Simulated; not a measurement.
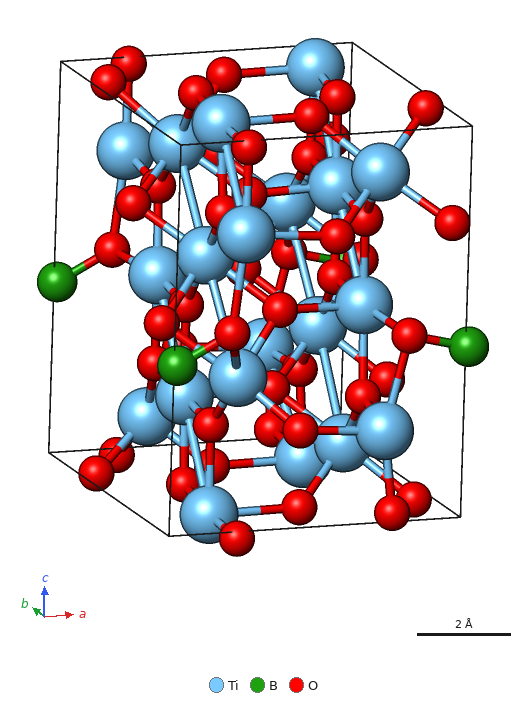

The structure (ball-and-stick view of the cell of the calculation, seen slightly off an axis). An atom can appear more than once, as a periodic image.

**Single-point calculation of Ti₁₆BO₃₁ (part 1 of 2)**

- system: Ti₁₆BO₃₁ (defect cell, 48 atoms in the cell)
- method: DFT PBE, scalar-relativistic, plane waves, PAW, spin-polarised

The structure derives from a Materials Project entry.

### The program's output
```
Warning: the band count 209 (scf.n_extra_bands) hosts the net moment |M| = 1.8400 μB (N_el = 381) but caps the reachable moment at 2·n_bands − N_el = 37.0000 μB, below the 240 bands that the automatic rule leaves for it — a moment growing past the seed, or the majority channel's smearing tail, pins there with fewer empty majority states than that count leaves; raise or omit scf.n_extra_bands unless the cap is intended
Warning: checkpoint.read: spin seed differs: saved 5823e72e8dc0…, current a18f8cb842c7…; the loaded state replaces the seed-built initial guess (but the starting_ns of a DFT+U solve that opens without the state's occupation matrices), so the run may converge into the producing seed's basin, or, where the symmetry group that follows from this deck's starting moments and starting_ns does not hold the saved magnetisation, lose that magnetisation at its first build. Where atoms have moved since the state was saved, this difference can also decide whether moments are moved with them. A self-consistent run of this deck without the state starts from its starting moments and, under a DFT+U term, its starting_ns
scf.n_extra_bands = 18 over 191 filled bands (N_el = 381.0): the run solves 209 bands
Engine: dft, aarch64-unknown-linux-gnu
Pseudopotentials: kind: paw
Pseudopotential: Ti, paw, valence charge 12, recommended cutoff 420 eV (normal), Ti.paw
Pseudopotential: B, paw, valence charge 3, recommended cutoff 420 eV (normal), B.paw
Pseudopotential: O, paw, valence charge 6, recommended cutoff 420 eV (normal), O.paw
Functional definition: PBE
  parameter kappa = 0.804
  parameter beta = 0.06672455060314922
  exchange = pbe_x(kappa = kappa, mu = beta*pi^2/3)
  correlation = pbe_c(beta = beta)
Crystal: 48 atoms, lattice volume = 514.090 Å³
Basis set: ecut = 420 eV, 10071 PW (Γ), exchange–correlation on 90×120×120 points (8 copies of the dense FFT grid, shifted against one another)
Bands: 209, of which v1, the nominal top of the filled ones, is band 191 counted from 1 (190 counted from 0)
Symmetry: 1 space group operations
Space group: P1 (ITA 1), of the structure as read, at distance tolerance 8.0e-5 Å
Magnetic group: BNS 1.1 (UNI 1), of the structure as read, at distance tolerance 8.0e-5 Å
k-points: 8
Non-local potential: Ti, projectors of the file, l = 0: 3, l = 1: 2, l = 2: 3, l = 3: 1
Non-local potential: B, projectors of the file, l = 0: 2, l = 1: 2, l = 2: 1
Non-local potential: O, projectors of the file, l = 0: 2, l = 1: 2, l = 2: 1
PAW form: soft (Blöchl's): semilocal exchange-correlation on the pseudo side does not see the compensation charge
PAW one-centre angular grid: Ti, 590 points (default); XC on 64 Gauss nodes
PAW one-centre angular grid: B, 110 points (default); XC on 64 Gauss nodes
PAW one-centre angular grid: O, 110 points (default); XC on 64 Gauss nodes
Initial density: read from a saved state, or passed on in memory by an earlier SCF of this step, an earlier step, the calling program or the single point that the run made first
Stability of the state it starts from, as read at its close in the collinear treatment: not read negative (Ritz values of 1 − χ₀K, real part plus size of imaginary part, from 0.69 to 0.77, by its mixing steps under no symmetry); its run was given moments
Starting moments: Σ|m| = 2.44 μB on 45 of 48 sites; this step starts from the density that it was given
Initial wavefunctions: pseudopotential atomic-orbital guess
Functional: x = pbe(κ = 0.804, μ = 0.2195149727645171), c = pbe(β = 0.06672455060314922)
iter 1 solved again at ethr=3.68e-8 eV; its pass at ethr=3.10e-3 eV (dr2=1.40e-4 eV) is discarded
SCF iter   1: F=—  HF=-57804.103894 eV  |F-HF|=—  |Δ(HF+E_count)|=         —  Δρ=7.68e-7 (↑7.68e-7 ↓2.88e-7)  dr2=9.09e-9  dr2_m=5.18e-10  M=2.940 μB ∫|m|=3.640 μB  β_m=0.30  ethr=3.68e-8  ⟨swp⟩=5.4  Hψ=22792  notcnv=0
eigensolver tolerance schedule: the retry pair's looser diagonalisation over-reported the residual by 15414.85 of it (diagonalisation noise at 0.22 of the residual, at the tolerance the schedule requests for it); recorded, not acted on — ethr = c·dr2/N_el stays at c = 1.0e-1
preconditioner: auto → Kerker (q_TF=auto, 2.595 Å⁻¹)  [metal: Δε(μ)=0.010 eV  Ē_g=9.040 eV  σ=0.050 eV  W_gap=0.11  n_scr=156 (ndim 8)  ℏωp=26.0 eV  f_vac=0.024  D(μ)=17.72/eV (n_scr^D=140)]
spin=Collinear: Kerker preconditioning applied to the charge; magnetization (m = ρ↑ − ρ↓) channel mixes plain (no charge-response kernel on spin).
SCF iter   2: F=—  HF=-57804.103505 eV  |F-HF|=—  |Δ(HF+E_count)|=   3.89e-4  Δρ=2.47e-7 (↑2.47e-7 ↓1.56e-7)  dr2=9.48e-10  dr2_m=3.84e-11  M=2.940 μB ∫|m|=3.640 μB  β_m=0.28  ethr=2.39e-12  ⟨swp⟩=6.4  Hψ=11865  notcnv=0
SCF iter   3: F=-57804.103505 eV  HF=-57804.103505 eV  |F-HF|=1.75e-10  |Δ(HF+E_count)|=  1.46e-11  Δρ=1.30e-7 (↑1.30e-7 ↓9.76e-8)  dr2=4.34e-10  dr2_m=1.41e-11  M=2.940 μB ∫|m|=3.640 μB  ethr=1.00e-12  ⟨swp⟩=1.0  Hψ=6831  notcnv=0
SCF 1 converged in 3 iterations: F = -57804.103505 eV  dr2 = 4.34e-10
  greatest PAW one-centre occupation: 0.999 electrons in one spin orbital (limit 2), on the Ti atom at site 6 (counted from 0), in its partial waves of l = 0
NSCF: frozen V_eff on 8 k-points
SCF converged after 3 iterations
Magnetization: 2.9402 μB (191.9701 up, 189.0299 down)
Absolute magnetization: 3.6407 μB (∫|ρ↑−ρ↓|, with the PAW one-centre terms)
Spin contamination: 0.0115 ħ² per cell (⟨S²⟩ above its minimum at these occupations)
Per-site moments (μB) at R_I (Å): [(0.11448685233640646, 0.7869630874642655), (0.2026612925995443, 0.7874144951132788), (0.06033253260224472, 0.7570404172454767), (0.11941629459702373, 0.8016360534065077), (0.10418896828059994, 0.7368935177326745), (0.07026558220880678, 0.7756654019574497), (0.13068861352820885, 0.8122782758108603), (0.23107000242813508, 0.8026937609103306), (0.08941594351722504, 0.7496831843331868), (0.1356485474176215, 0.7829447684995411), (0.1609834974458383, 0.797921924456264), (0.1821454430775291, 0.7952222157197391), (0.1743317385394248, 0.8030077870852588), (0.10718684580044663, 0.748172002957703), (0.1645774432097959, 0.7941742423636351), (0.11120026110167336, 0.7656484044679992), (-0.00081752976381431, 0.5737458203000564), (-0.009903310848959186, 0.7867885501784843), (-0.013273211465859688, 0.8117934961114541), (-0.014513027087858066, 0.7874144951132788), (-0.0013367081605413617, 0.5737458203000564), (-0.010299833567505015, 0.7829447684995411), (-0.009386033968762792, 0.7656484044679992), (-0.011281692221171926, 0.7941742423636351), (-0.012415532295344712, 0.786727587114317), (-0.009161691296257202, 0.7837692139839667), (-0.011967600714450553, 0.8016360534065077), (-0.010645965826237528, 0.8163482292795969), (-0.0070903528322052755, 0.7907346110495292), (-0.011409600601265626, 0.8026937609103306), (-0.010114632502538932, 0.8025614973187014), (-0.009138226445679526, 0.7756654019574497), (-0.007975573818900681, 0.7570404172454767), (-0.010814095693505808, 0.7993172392552399), (-0.010462303338076543, 0.8034517192080408), (-0.006762857890523447, 0.7986582805815321), (-0.00939953516861581, 0.797921924456264), (-0.010549096930068766, 0.748172002957703), (-0.008491879801510739, 0.7496831843331868), (-0.00330818519842387, 0.5761838642754679), (-0.010524255016088637, 0.7869630874642655), (-0.00977498567128219, 0.7368935177326745), (-0.008043344193876758, 0.7670758060033156), (-0.013478168248926087, 0.8132294784820646), (-0.012209432180348274, 0.7973194133834679), (-0.016035399384221414, 0.7946312529997178), (-0.005381249762942985, 0.7818221424778106), (-0.011326590759839371, 0.7934310069311287)]
Free energy (F): -57804.103505 eV
Harris-Foulkes:  -57804.103505 eV  (|F-HF|=1.75e-10)
Internal energy: -57804.081355 eV  (E = F + TS)
E sigma→0 (E₀):  -57804.092430 eV
Entropy (-TS):   -0.022150 eV (-0.461 meV/atom)
Fermi energy:    10.997516 eV
--- Per-component energies (eV) ---
  E_band       = -3211.971900
  E_kinetic    = 9846.529460
  E_local      = -25355.599674  (includes V_loc(G=0)·N_el)
  E_nonlocal   = 1554.781880
  E_hartree    = 9729.226655
  E_xc         = -3895.294652
  E_vxc        = -4929.743800  (∫ρ·V_xc dr)
  E_paw        = -21705.694168  (= ΣΔE_a)
  E_vpaw       = -3786.471657  (= ΣTr[D̂ρ^β])
  E_aug_tail   = 0.078947  (compensation charges beyond the density's cutoff)
  E_ewald      = -27978.109802
  E_smearing   = -0.022150  (= −TS)
  E_closure    = -0.000000  (closes the sum)
  Σ components = -57804.103505   (vs F -57804.103505, Δ=0.00e0)
--- Forces (eV/Å), atoms counted from 1 ---
  atom   1  Ti    -0.07896366    -0.04059819     0.03530065
  atom   2  Ti    -0.06895770     0.16190409    -0.02616970
  atom   3  Ti     0.17914071    -0.28548534    -0.21648658
  atom   4  Ti     0.00768789    -0.12562200     0.03002824
  atom   5  Ti    -0.22673260    -0.00508301    -0.18080968
  atom   6  Ti     0.04054288    -0.01333637     0.01005661
  atom   7  Ti     0.04217984    -0.05020845     0.08111245
  atom   8  Ti     0.01019823    -0.09393305    -0.17734835
  atom   9  Ti     0.13491911     0.08809499     0.04919111
  atom  10  Ti     0.08444964    -0.07243066    -0.00648964
  atom  11  Ti     0.01879201     0.08723586    -0.03466284
  atom  12  Ti     0.03373616     0.10418026     0.02870289
  atom  13  Ti     0.09024857    -0.02764704     0.00126394
  atom  14  Ti     0.00285937     0.06980314     0.18524428
  atom  15  Ti    -0.11092466     0.01056660     0.07899513
  atom  16  Ti    -0.23410719    -0.03898029     0.01454024
  atom  17  B      0.19521565     0.11634707     0.01983688
  atom  18  O      0.03701402     0.00661314     0.02009967
  atom  19  O     -0.00015662     0.01142564    -0.03156514
  atom  20  O      0.01951639     0.01165561     0.07840161
  atom  21  O     -0.09837760    -0.05863120     0.02501802
  atom  22  O      0.05112562     0.02881892    -0.00136990
  atom  23  O     -0.00508550    -0.07152946     0.01002295
  atom  24  O      0.00422519     0.00504346    -0.00080492
  atom  25  O     -0.01391397    -0.00873451    -0.03714479
  atom  26  O     -0.06548845    -0.00754098    -0.02490515
  atom  27  O      0.00847181    -0.00526590    -0.04698415
  atom  28  O      0.01845966    -0.05306774     0.08900007
  atom  29  O      0.00597950     0.00018055     0.03594997
  atom  30  O      0.07426569     0.04693953    -0.00227975
  atom  31  O     -0.01896875     0.03592205     0.01171539
  atom  32  O      0.02852895     0.03007844     0.00158412
  atom  33  O      0.04919903     0.13257154     0.01579950
  atom  34  O      0.02249016    -0.01225133     0.00660063
  atom  35  O      0.01666089     0.05381146     0.02400734
  atom  36  O     -0.01616063     0.15017435    -0.00051961
  atom  37  O     -0.00209450     0.06229462    -0.00834543
  atom  38  O      0.00832820    -0.10468020     0.01920281
  atom  39  O     -0.10453893    -0.10099760     0.03318263
  atom  40  O     -0.12876606    -0.11087648     0.00362019
  atom  41  O      0.01333146    -0.02035328     0.06046938
  atom  42  O     -0.03796055     0.00152833     0.00711109
  atom  43  O      0.00178116     0.00854922    -0.06931853
  atom  44  O      0.01356486     0.01241522    -0.03646038
  atom  45  O     -0.01985771     0.00753823    -0.03876167
  atom  46  O     -0.00536895     0.01059576    -0.07759003
  atom  47  O      0.02498668     0.02281988    -0.01177817
  atom  48  O     -0.00142384     0.03013468     0.05374221
  max |Σ_I F_I| component: 5.15e-5 eV/Å
--- Band table (eV; the first three rows and the last of 16) ---
  k-point 0 ↑: bands = ["-47.9015", "-47.8560", "-47.8445", "-47.8416", "-47.8383", "-47.8273", "-47.8255", "-47.8238", "-47.8173", "-47.8135", "-47.7968", "-47.7966", "-47.7900", "-47.7706", "-47.7313", "-47.4800", "-24.4547", "-24.4107", "-24.3737", "-24.3569", "-24.2911", "-24.2524", "-24.2441", "-24.2292", "-24.1984", "-24.1829", "-24.1778", "-24.1734", "-24.1632", "-24.1557", "-24.1524", "-24.1263", "-24.1239", "-24.1124", "-24.1118", "-24.1075", "-24.1039", "-24.0914", "-24.0787", "-24.0701",
      "-24.0657", "-24.0619", "-24.0587", "-24.0538", "-24.0399", "-24.0370", "-24.0350", "-24.0142", "-24.0131", "-24.0055", "-24.0035", "-24.0026", "-23.9981", "-23.9948", "-23.9876", "-23.9842", "-23.9826", "-23.9692", "-23.9686", "-23.9395", "-23.9252", "-23.8513", "-23.8243", "-23.6882", "-10.4708", "-9.7038", "-9.1579", "-8.6528", "-8.6084", "-8.6006", "-8.5401", "-8.4244", "-8.3400", "-8.2009", "-8.1423", "-8.1119", "-8.0746", "-8.0643", "-8.0510", "-8.0270",
      "-7.9999", "-7.9671", "-7.9495", "-7.9280", "-7.8892", "-7.8521", "-7.8309", "-7.7876", "-7.7492", "-7.7389", "-7.6630", "-7.6416", "-7.6064", "-7.6004", "-7.3825", "2.0788", "2.9792", "3.1294", "3.4373", "3.5520", "3.5970", "3.7443", "3.7585", "3.8808", "4.0834", "4.1326", "4.1469", "4.1882", "4.2253", "4.2620", "4.2975", "4.3315", "4.4126", "4.4387", "4.4685", "4.5009", "4.5122", "4.5413", "4.6557", "4.6941",
      "4.7230", "4.7446", "4.7684", "4.8435", "4.8505", "5.0063", "5.0360", "5.0575", "5.0674", "5.1082", "5.1933", "5.2120", "5.2456", "5.3050", "5.3574", "5.3694", "5.4747", "5.5331", "5.6631", "5.7163", "5.7486", "5.7952", "5.8350", "5.8845", "5.9581", "6.0340", "6.0528", "6.0976", "6.1226", "6.1535", "6.2289", "6.2518", "6.3372", "6.3375", "6.4000", "6.4207", "6.4660", "6.5200", "6.6287", "6.6905",
      "6.7016", "6.7598", "6.9692", "6.9911", "7.0346", "7.0370", "7.1100", "7.2024", "7.2264", "7.2811", "7.3184", "7.3336", "7.3481", "7.3684", "7.4069", "7.5158", "7.5239", "7.6168", "7.6323", "7.7887", "7.8674", "7.9111", "7.9835", "8.0339", "8.0755", "8.1471", "8.1906", "8.6081", "9.6901", "10.7539", "10.8349", "10.8483", "11.0090", "11.1194", "11.1468", "11.1944", "11.2668", "11.2753", "11.3544", "11.3951",
      "11.4336", "11.4383", "11.4791", "11.5067", "11.5772", "11.5979", "11.6230", "11.6529", "11.7335"]
```

Run time: the run behind this (48 atoms in its input, 3 SCF iterations) took 5.8 min of wall time on 4 threads of Arm Neoverse N1, with a peak memory of 3.6 GiB. Launch command: `dft run input.yaml --threads 4 --pin off --max-ram 10240MiB --backend cpu --events-out ev --progress --plain --runs-dir out`. The machine was shared with other jobs. The program was a development build.
